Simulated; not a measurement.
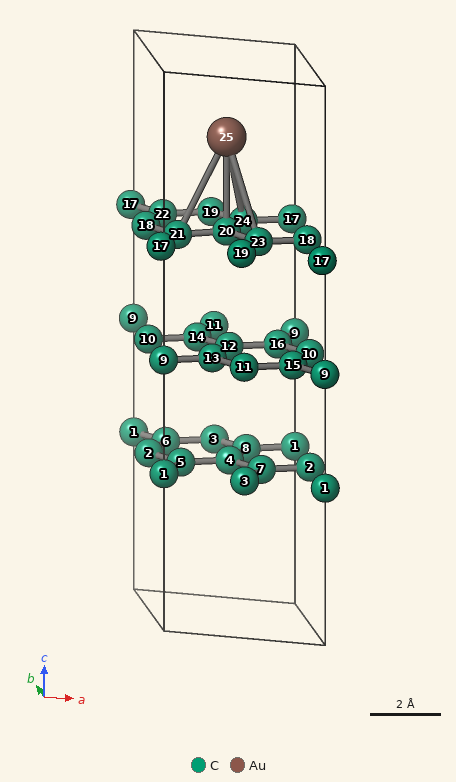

Figure 1. The input geometry (ball-and-stick view of the cell of the calculation, with the vacuum cut short, seen slightly off an axis; atoms are numbered from 1 in the order of the input).

**Nudged elastic band, with input and output: AuC$_{24}$ (part 1 of 3)**

The run: nudged elastic band of AuC$_{24}$ (slab, 25 atoms in the cell). Method and program: DFT PBE+D3(BJ), scalar-relativistic, plane waves, PAW, no spin polarisation.

The structure derives from an entry of the Crystallography Open Database. The input holds or restrains some coordinates. It belongs to a series of runs on one base structure; here: climbing-image band for a hop of Au. Figures and captions count atoms from 1; the log counts them from 0 in places.

Input file
```yaml
crystal:
  lattice:
    - [4.9299593411, 0.0, 0.0]
    - [-2.4649796706, 4.269470029, 0.0]
    - [0.0, 0.0, 25.7384336285]
  atoms:
    - { symbol: C, position: [0.0, 0.0, 0.330245436] }
    - { symbol: C, position: [0.0, 0.5, 0.330245436] }
    - { symbol: C, position: [0.5, 0.0, 0.330245436] }
    - { symbol: C, position: [0.5, 0.5, 0.330245436] }
    - { symbol: C, position: [0.1666666667, 0.3333333333, 0.3302454268] }
    - { symbol: C, position: [0.1666666667, 0.8333333333, 0.3302454268] }
    - { symbol: C, position: [0.6666666667, 0.3333333333, 0.3302454268] }
    - { symbol: C, position: [0.6666666667, 0.8333333333, 0.3302454268] }
    - { symbol: C, position: [-0.0028729393, -0.0014350394, 0.4614016007] }
    - { symbol: C, position: [-0.0028729698, 0.4985678038, 0.4614015975] }
    - { symbol: C, position: [0.4971293965, -0.0014324234, 0.4614022923] }
    - { symbol: C, position: [0.4971294288, 0.498567556, 0.4614481531] }
    - { symbol: C, position: [0.3304530281, 0.1652144974, 0.4614219546] }
    - { symbol: C, position: [0.3304529679, 0.6652442099, 0.4614219536] }
    - { symbol: C, position: [0.8304595215, 0.1652326518, 0.4614072434] }
    - { symbol: C, position: [0.8304793224, 0.6652424742, 0.4614212392] }
    - { symbol: C, position: [-0.0206105943, -0.010287336, 0.592803914] }
    - { symbol: C, position: [-0.0206105676, 0.489684428, 0.5928039123] }
    - { symbol: C, position: [0.4794115237, -0.0102904008, 0.5928039711] }
    - { symbol: C, position: [0.4794090984, 0.4897083873, 0.5944237556] }
    - { symbol: C, position: [0.1449245724, 0.3224661348, 0.593116125] }
    - { symbol: C, position: [0.1460271749, 0.8230174389, 0.5930619058] }
    - { symbol: C, position: [0.6465817846, 0.3224722769, 0.5930988314] }
    - { symbol: C, position: [0.6465817556, 0.8241171713, 0.5930988263] }
    - { symbol: Au, position: [0.4804869976, 0.4902473834, 0.7031413521] }
basis:
  ecutwfc: 420
kpoints:
  mp_grid: { grid: [6, 6, 1] }
hamiltonian:
  xc: pbe
  dispersion: d3bj
scf:
  occupations: { method: gaussian, width: 0.1 }
output:
  forces: true
efield:
  axis: 3
  dipole_correction: true
  ramp_width: 0.04
neb:
  images: 5
  f_tol: 0.05
  max_iterations: 50
  order_check: false
  constraints: [{ sites: [0, 1, 2, 3, 4, 5, 6, 7] }]
  final_atoms:
    - { symbol: C, position: [0.0, 0.0, 0.330245436] }
    - { symbol: C, position: [0.0, 0.5, 0.330245436] }
    - { symbol: C, position: [0.5, 0.0, 0.330245436] }
    - { symbol: C, position: [0.5, 0.5, 0.330245436] }
    - { symbol: C, position: [0.1666666667, 0.3333333333, 0.3302454268] }
    - { symbol: C, position: [0.1666666667, 0.8333333333, 0.3302454268] }
    - { symbol: C, position: [0.6666666667, 0.3333333333, 0.3302454268] }
    - { symbol: C, position: [0.6666666667, 0.8333333333, 0.3302454268] }
    - { symbol: C, position: [-0.0097735655, -0.0049054223, 0.4614414168] }
    - { symbol: C, position: [-0.0097558274, 0.495103442, 0.4614508649] }
    - { symbol: C, position: [0.4902202274, -0.0049184719, 0.4614532329] }
    - { symbol: C, position: [0.4902202282, 0.4951014079, 0.4614532549] }
    - { symbol: C, position: [0.3235724194, 0.1617674937, 0.4614527604] }
    - { symbol: C, position: [0.3235854893, 0.661774055, 0.4614389462] }
    - { symbol: C, position: [0.823595127, 0.1617693233, 0.461453396] }
    - { symbol: C, position: [0.8235951343, 0.6617883916, 0.4614534016] }
    - { symbol: C, position: [-0.0266100115, -0.0132670865, 0.592460184] }
    - { symbol: C, position: [-0.0253655724, 0.4873547864, 0.5925182827] }
    - { symbol: C, position: [0.4728107513, -0.0144806666, 0.5925214033] }
    - { symbol: C, position: [0.47281007, 0.4873673127, 0.5925224622] }
    - { symbol: C, position: [0.1400975936, 0.320108088, 0.5922187872] }
    - { symbol: C, position: [0.1400982586, 0.8200662441, 0.5922191352] }
    - { symbol: C, position: [0.640102468, 0.320089111, 0.5940440384] }
    - { symbol: C, position: [0.6400627409, 0.8200700769, 0.592221624] }
    - { symbol: Au, position: [0.6408431903, 0.3204213037, 0.7016562251] }
```

Launched with:
```bash
dft run input.yaml --threads 4 --pin off --max-ram 10240MiB --backend cpu --events-out ev --progress --plain --runs-dir out
```

The program's output
```
Warning: neb: disabling space-group detection — the band's intermediate images generally break the endpoint symmetry, so no spatial operation reduces the k-mesh or symmetrises the density, except that a semilocal band can use its path's symmetry ahead of convergence; time reversal is kept, so that k and −k are solved as one point where they differ and the mesh holds both, and exact exchange and, on two spinor components, a DFT+U term hold to it where the run has them: on two components no moment then forms, and a state that bears one, which a typed moment (crystal.atoms[].spin; refused beside efield: under a hybrid functional) reaches, can lie lower, under hf by electronvolts; crystal.symmetry.detect: false (a key that needs symmetry detection or time reversal refuses this as the deck is read) with time_reversal: false beside it drops time reversal too
Engine: dft, aarch64-unknown-linux-gnu
Pseudopotentials: kind: paw
Pseudopotential: C, paw, valence charge 4, recommended cutoff 420 eV (normal), C.paw
Pseudopotential: Au, paw, valence charge 19, recommended cutoff 420 eV (normal), Au.paw
Functional definition: PBE
  parameter kappa = 0.804
  parameter beta = 0.06672455060314922
  exchange = pbe_x(kappa = kappa, mu = beta*pi^2/3)
  correlation = pbe_c(beta = beta)
parallel-image band execution: 4 concurrent image workers
NEB image 0
Crystal: 25 atoms, lattice volume = 541.751 Å³
Basis set: ecut = 420 eV, 10581 PW (Γ), exchange–correlation on 72×72×360 points (8 copies of the dense FFT grid, shifted against one another)
Bands: 83, of which v1, the nominal top of the filled ones, is band 58 counted from 1 (57 counted from 0)
Symmetry: 1 space group operations
k-points: 20 of 36 (time reversal used)
Non-local potential: C, projectors of the file, l = 0: 2, l = 1: 2, l = 2: 1
Non-local potential: Au, projectors of the file, l = 0: 3, l = 1: 2, l = 2: 2, l = 3: 1
PAW form: soft (Blöchl's): semilocal exchange-correlation on the pseudo side does not see the compensation charge
PAW one-centre angular grid: C, 110 points (default); XC on 64 Gauss nodes
PAW one-centre angular grid: Au, 590 points (default); XC on 64 Gauss nodes
Initial density: superposition of atomic densities (neutral atoms: chi_scale 0, normalization atom), corrected by the library's trained network
Initial wavefunctions: pseudopotential atomic-orbital guess
Functional: x = pbe(κ = 0.804, μ = 0.2195149727645171), c = pbe(β = 0.06672455060314922)
SCF iter   1: F=—  HF=-19172.350598 eV  |F-HF|=—  |Δ(HF+E_count)|=         —  Δρ=3.02e-3  dr2=5.95e-1  ethr=1.77e-3  p=-0.129 e·Å  D=-4.32e-2 V/Å  ΔV_dip=1.11 eV  dr2_dipole=2.62e-1  V_vac-E_F(+/−)=5.42/4.31 eV  ⟨swp⟩=14.2  Hψ=11807  notcnv=0  defer=145
efield: sawtooth ramp at fractional position 0.9967 (set: `efield.ramp_position`, or a place that a band, a saddle search or an elastic batch's reference lends), width 0.0400; the density the first Hamiltonian is built on has a dipole p = -0.129 e·Å; the dipole correction subtracts the counter field D = -4.32e-2 V/Å, which shifts the + side's vacuum level by +1.11 eV against the − side's; the planar-averaged density in the ramp window peaks in size at 3.0e-5 e/Å³
preconditioner: auto → LDOS  [insulator: Δε(μ)=0.127 eV  Ē_g=13.953 eV  σ=0.100 eV  W_gap=0.50  n_scr=94 (ndim 8)  ℏωp=16.5 eV  f_vac=0.525  D(μ)=2.67/eV (n_scr^D=6)  ε∞_Penn≈2.4  β→1.0]
SCF iter   2: F=—  HF=-19172.456235 eV  |F-HF|=—  |Δ(HF+E_count)|=   1.06e-1  Δρ=4.13e-3  dr2=1.16e0  ethr=5.18e-4  p=-0.104 e·Å  D=-3.47e-2 V/Å  ΔV_dip=0.89 eV  dr2_dipole=5.24e-1  V_vac-E_F(+/−)=5.51/4.62 eV  ⟨swp⟩=2.0  Hψ=2747  notcnv=0  defer=364
SCF iter   3: F=—  HF=-19172.347496 eV  |F-HF|=—  |Δ(HF+E_count)|=   1.09e-1  Δρ=2.03e-3  dr2=4.25e-1  ethr=5.18e-4  p=-0.120 e·Å  D=-4.02e-2 V/Å  ΔV_dip=1.03 eV  dr2_dipole=2.42e-1  V_vac-E_F(+/−)=5.50/4.47 eV  ⟨swp⟩=1.3  Hψ=1926  notcnv=0  defer=326
SCF iter   4: F=—  HF=-19172.316931 eV  |F-HF|=—  |Δ(HF+E_count)|=   3.06e-2  Δρ=5.48e-4  dr2=1.29e-2  ethr=3.69e-4  p=-0.161 e·Å  D=-5.39e-2 V/Å  ΔV_dip=1.39 eV  dr2_dipole=6.92e-3  V_vac-E_F(+/−)=5.62/4.23 eV  ⟨swp⟩=1.1  Hψ=1309  notcnv=0  defer=326
SCF iter   5: F=—  HF=-19172.316865 eV  |F-HF|=—  |Δ(HF+E_count)|=   6.67e-5  Δρ=2.47e-4  dr2=2.83e-3  ethr=1.12e-5  p=-0.158 e·Å  D=-5.28e-2 V/Å  ΔV_dip=1.36 eV  dr2_dipole=6.59e-4  V_vac-E_F(+/−)=5.64/4.28 eV  ⟨swp⟩=2.5  Hψ=2479  notcnv=0  defer=296
SCF iter   6: F=—  HF=-19172.316828 eV  |F-HF|=—  |Δ(HF+E_count)|=   3.70e-5  Δρ=1.28e-4  dr2=8.57e-4  ethr=2.46e-6  p=-0.159 e·Å  D=-5.30e-2 V/Å  ΔV_dip=1.36 eV  dr2_dipole=4.89e-4  V_vac-E_F(+/−)=5.65/4.28 eV  ⟨swp⟩=2.4  Hψ=1964  notcnv=0  defer=296
SCF iter   7: F=—  HF=-19172.316800 eV  |F-HF|=—  |Δ(HF+E_count)|=   2.75e-5  Δρ=7.57e-5  dr2=3.39e-4  ethr=7.45e-7  p=-0.160 e·Å  D=-5.34e-2 V/Å  ΔV_dip=1.38 eV  dr2_dipole=1.73e-4  V_vac-E_F(+/−)=5.66/4.28 eV  ⟨swp⟩=1.3  Hψ=1431  notcnv=0  defer=296
SCF iter   8: F=—  HF=-19172.316783 eV  |F-HF|=—  |Δ(HF+E_count)|=   1.75e-5  Δρ=2.63e-5  dr2=1.56e-5  ethr=2.95e-7  p=-0.161 e·Å  D=-5.38e-2 V/Å  ΔV_dip=1.38 eV  dr2_dipole=1.52e-6  V_vac-E_F(+/−)=5.66/4.28 eV  ⟨swp⟩=1.2  Hψ=1316  notcnv=0  defer=296
SCF iter   9: F=—  HF=-19172.316618 eV  |F-HF|=—  |Δ(HF+E_count)|=   1.65e-4  Δρ=1.38e-5  dr2=1.01e-5  ethr=1.36e-8  p=-0.161 e·Å  D=-5.38e-2 V/Å  ΔV_dip=1.39 eV  dr2_dipole=4.18e-6  V_vac-E_F(+/−)=5.67/4.28 eV  ⟨swp⟩=2.0  Hψ=2186  notcnv=0  defer=300
SCF iter  10: F=—  HF=-19172.316618 eV  |F-HF|=—  |Δ(HF+E_count)|=   1.49e-7  Δρ=7.36e-6  dr2=2.57e-6  ethr=8.80e-9  p=-0.161 e·Å  D=-5.38e-2 V/Å  ΔV_dip=1.39 eV  dr2_dipole=8.86e-7  V_vac-E_F(+/−)=5.67/4.28 eV  ⟨swp⟩=1.0  Hψ=1304  notcnv=0  defer=300
SCF iter  11: F=-19172.316618 eV  HF=-19172.316618 eV  |F-HF|=3.22e-8  |Δ(HF+E_count)|=   3.62e-8  Δρ=2.45e-6  dr2=5.54e-8  ethr=8.70e-11  p=-0.161 e·Å  D=-5.38e-2 V/Å  ΔV_dip=1.39 eV  dr2_dipole=2.06e-9  V_vac-E_F(+/−)=5.67/4.28 eV  ⟨swp⟩=4.0  Hψ=5754  notcnv=0
SCF 1 converged in 11 iterations: F = -19172.316618 eV  dr2 = 5.54e-8
  greatest PAW one-centre occupation: 1.000 electrons in one spin orbital (limit 2), on the Au atom at site 24 (counted from 0), in its partial waves of l = 0
NSCF: frozen V_eff on 20 k-points
NEB image 6
SCF iter   1: F=—  HF=-19172.356717 eV  |F-HF|=—  |Δ(HF+E_count)|=         —  Δρ=3.23e-3  dr2=7.65e-1  ethr=1.77e-3  p=-0.131 e·Å  D=-4.38e-2 V/Å  ΔV_dip=1.13 eV  dr2_dipole=3.47e-1  V_vac-E_F(+/−)=5.43/4.30 eV  ⟨swp⟩=13.7  Hψ=11561  notcnv=0  defer=153
efield: sawtooth ramp at fractional position 0.9967 (set: `efield.ramp_position`, or a place that a band, a saddle search or an elastic batch's reference lends), width 0.0400; the density the first Hamiltonian is built on has a dipole p = -0.131 e·Å; the dipole correction subtracts the counter field D = -4.38e-2 V/Å, which shifts the + side's vacuum level by +1.13 eV against the − side's; the planar-averaged density in the ramp window peaks in size at 2.9e-5 e/Å³
preconditioner: auto → LDOS  [metal: Δε(μ)=0.052 eV  Ē_g=13.955 eV  σ=0.100 eV  W_gap=0.29  n_scr=94 (ndim 8)  ℏωp=16.5 eV  f_vac=0.526  D(μ)=3.49/eV (n_scr^D=8)  β→1.0]
SCF iter   2: F=—  HF=-19172.383082 eV  |F-HF|=—  |Δ(HF+E_count)|=   2.64e-2  Δρ=4.00e-3  dr2=5.64e-1  ethr=6.65e-4  p=-0.142 e·Å  D=-4.73e-2 V/Å  ΔV_dip=1.22 eV  dr2_dipole=2.17e-1  V_vac-E_F(+/−)=5.52/4.30 eV  ⟨swp⟩=2.4  Hψ=2490  notcnv=0  defer=363
SCF iter   3: F=—  HF=-19172.321205 eV  |F-HF|=—  |Δ(HF+E_count)|=   6.19e-2  Δρ=1.04e-3  dr2=7.73e-2  ethr=4.91e-4  p=-0.147 e·Å  D=-4.90e-2 V/Å  ΔV_dip=1.26 eV  dr2_dipole=3.88e-2  V_vac-E_F(+/−)=5.55/4.29 eV  ⟨swp⟩=1.4  Hψ=1293  notcnv=0  defer=363
SCF iter   4: F=—  HF=-19172.317453 eV  |F-HF|=—  |Δ(HF+E_count)|=   3.75e-3  Δρ=5.29e-4  dr2=6.72e-3  ethr=6.72e-5  p=-0.157 e·Å  D=-5.23e-2 V/Å  ΔV_dip=1.35 eV  dr2_dipole=2.13e-3  V_vac-E_F(+/−)=5.61/4.27 eV  ⟨swp⟩=1.6  Hψ=1934  notcnv=0  defer=296
SCF iter   5: F=—  HF=-19172.317510 eV  |F-HF|=—  |Δ(HF+E_count)|=   5.64e-5  Δρ=1.88e-4  dr2=1.77e-3  ethr=5.84e-6  p=-0.159 e·Å  D=-5.31e-2 V/Å  ΔV_dip=1.37 eV  dr2_dipole=5.69e-4  V_vac-E_F(+/−)=5.63/4.26 eV  ⟨swp⟩=2.1  Hψ=1963  notcnv=0  defer=296
SCF iter   6: F=—  HF=-19172.317553 eV  |F-HF|=—  |Δ(HF+E_count)|=   4.30e-5  Δρ=9.93e-5  dr2=2.85e-4  ethr=1.54e-6  p=-0.160 e·Å  D=-5.35e-2 V/Å  ΔV_dip=1.38 eV  dr2_dipole=1.56e-4  V_vac-E_F(+/−)=5.64/4.26 eV  ⟨swp⟩=1.6  Hψ=1316  notcnv=0  defer=296
SCF iter   7: F=—  HF=-19172.317560 eV  |F-HF|=—  |Δ(HF+E_count)|=   7.00e-6  Δρ=3.57e-5  dr2=6.05e-5  ethr=2.48e-7  p=-0.161 e·Å  D=-5.38e-2 V/Å  ΔV_dip=1.39 eV  dr2_dipole=2.30e-5  V_vac-E_F(+/−)=5.65/4.26 eV  ⟨swp⟩=1.8  Hψ=1403  notcnv=0  defer=296
SCF iter   8: F=—  HF=-19172.317345 eV  |F-HF|=—  |Δ(HF+E_count)|=   2.15e-4  Δρ=1.66e-5  dr2=3.96e-6  ethr=5.26e-8  p=-0.162 e·Å  D=-5.40e-2 V/Å  ΔV_dip=1.39 eV  dr2_dipole=1.16e-6  V_vac-E_F(+/−)=5.65/4.26 eV  ⟨swp⟩=1.7  Hψ=1346  notcnv=0  defer=296
SCF iter   9: F=—  HF=-19172.317346 eV  |F-HF|=—  |Δ(HF+E_count)|=   9.53e-7  Δρ=1.61e-5  dr2=3.39e-6  ethr=3.44e-9  p=-0.162 e·Å  D=-5.40e-2 V/Å  ΔV_dip=1.39 eV  dr2_dipole=1.17e-6  V_vac-E_F(+/−)=5.65/4.26 eV  ⟨swp⟩=2.0  Hψ=2186  notcnv=0  defer=298
SCF iter  10: F=—  HF=-19172.317346 eV  |F-HF|=—  |Δ(HF+E_count)|=   1.78e-7  Δρ=6.20e-6  dr2=6.52e-7  ethr=2.95e-9  p=-0.162 e·Å  D=-5.40e-2 V/Å  ΔV_dip=1.39 eV  dr2_dipole=2.92e-7  V_vac-E_F(+/−)=5.65/4.26 eV  ⟨swp⟩=1.5  Hψ=1684  notcnv=0  defer=298
SCF iter  11: F=-19172.317346 eV  HF=-19172.317346 eV  |F-HF|=6.91e-8  |Δ(HF+E_count)|=   2.91e-8  Δρ=2.58e-6  dr2=7.25e-8  ethr=8.70e-11  p=-0.162 e·Å  D=-5.40e-2 V/Å  ΔV_dip=1.39 eV  dr2_dipole=1.89e-8  V_vac-E_F(+/−)=5.65/4.26 eV  ⟨swp⟩=3.0  Hψ=5859  notcnv=0
SCF 2 converged in 11 iterations: F = -19172.317346 eV  dr2 = 7.25e-8
[... from here on the iterations of each SCF are left out, up to the last one ...]
NSCF: frozen V_eff on 20 k-points
NEB end point (image 0): max|allowed force component| = 7.224e-3 eV/Å (the criterion of neb.relax_end_points is 1.000e-2)
NEB end point (image 6): max|allowed force component| = 9.078e-3 eV/Å (the criterion of neb.relax_end_points is 1.000e-2)
NEB image 1
efield: sawtooth ramp at fractional position 0.9967 (set: `efield.ramp_position`, or a place that a band, a saddle search or an elastic batch's reference lends), width 0.0400; the density the first Hamiltonian is built on has a dipole p = -0.127 e·Å; the dipole correction subtracts the counter field D = -4.24e-2 V/Å, which shifts the + side's vacuum level by +1.09 eV against the − side's; the planar-averaged density in the ramp window peaks in size at 3.0e-5 e/Å³
preconditioner: auto → LDOS  [metal: Δε(μ)=0.124 eV  Ē_g=13.950 eV  σ=0.100 eV  W_gap=0.47  n_scr=94 (ndim 8)  ℏωp=16.5 eV  f_vac=0.525  D(μ)=2.71/eV (n_scr^D=6)  β→1.0]
SCF 3 converged in 11 iterations: F = -19172.314893 eV  dr2 = 2.56e-8
NEB image 2
efield: sawtooth ramp at fractional position 0.9967 (set: `efield.ramp_position`, or a place that a band, a saddle search or an elastic batch's reference lends), width 0.0400; the density the first Hamiltonian is built on has a dipole p = -0.126 e·Å; the dipole correction subtracts the counter field D = -4.22e-2 V/Å, which shifts the + side's vacuum level by +1.09 eV against the − side's; the planar-averaged density in the ramp window peaks in size at 3.0e-5 e/Å³
preconditioner: auto → LDOS  [metal: Δε(μ)=0.028 eV  Ē_g=13.943 eV  σ=0.100 eV  W_gap=0.16  n_scr=94 (ndim 8)  ℏωp=16.5 eV  f_vac=0.525  D(μ)=2.87/eV (n_scr^D=8)  β→1.0]
SCF 4 converged in 11 iterations: F = -19172.312002 eV  dr2 = 2.37e-8
```

Timing: the PBE+D3(BJ) path search behind this (25 atoms in its input) needed 6.6 min on 4 threads of Arm Neoverse V2, with a peak memory of 4.2 GiB. The host was shared, and the program was a development build.
